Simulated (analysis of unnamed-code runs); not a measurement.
# Charge states of Ge_Al in Al₂O₃

Ge on an Al site (Ge_Al) in Al₂O₃ (R3̄c), in a supercell of 80 atoms. The energies are PBEsol results of Quantum ESPRESSO. Formation energies are given with chemical potentials of the pure elements. For Al that is the Al-rich limit. Other conditions shift all charge states alike, by an amount that depends on the compounds of Ge too. The solid line is the lowest formation energy, dotted lines continue each charge state, and the slope is the charge.

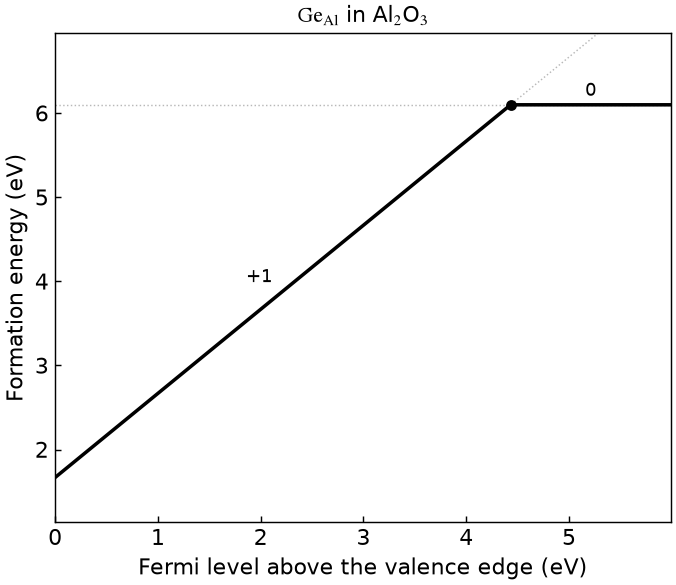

From the valence edge to the conduction edge the lowest charge state goes +1 → 0. The transition level is ε(+1/0) = 4.43 eV above the valence edge.

Charge states from +1 to 0 were run. Charged states carry corrections for the periodic images and the potential's zero, of up to 0.33 eV. PBEsol gives a gap of 5.99 eV, probably less than the measured one, and it can misplace deep levels by an eV or more. Ge is taken from the pure element. If one of its compounds is more stable under these conditions, the defect costs more, by the same amount in every charge state.

Unless a measurement is named, the values are calculated.

Measured cost of this study's runs, whether or not they are used above (Quantum ESPRESSO's pw.x and pp.x, relaxation of atoms and post-processing, Al31GeO48, 80 atoms, cutoff 544.2 eV), all on 4 MPI ranks of Arm Neoverse V1, shared host:

| level | charge | wall time |
| --- | --- | --- |
| PBEsol | +1 | 11 min |
| PBEsol, spin-polarised | 0 | 26 min |
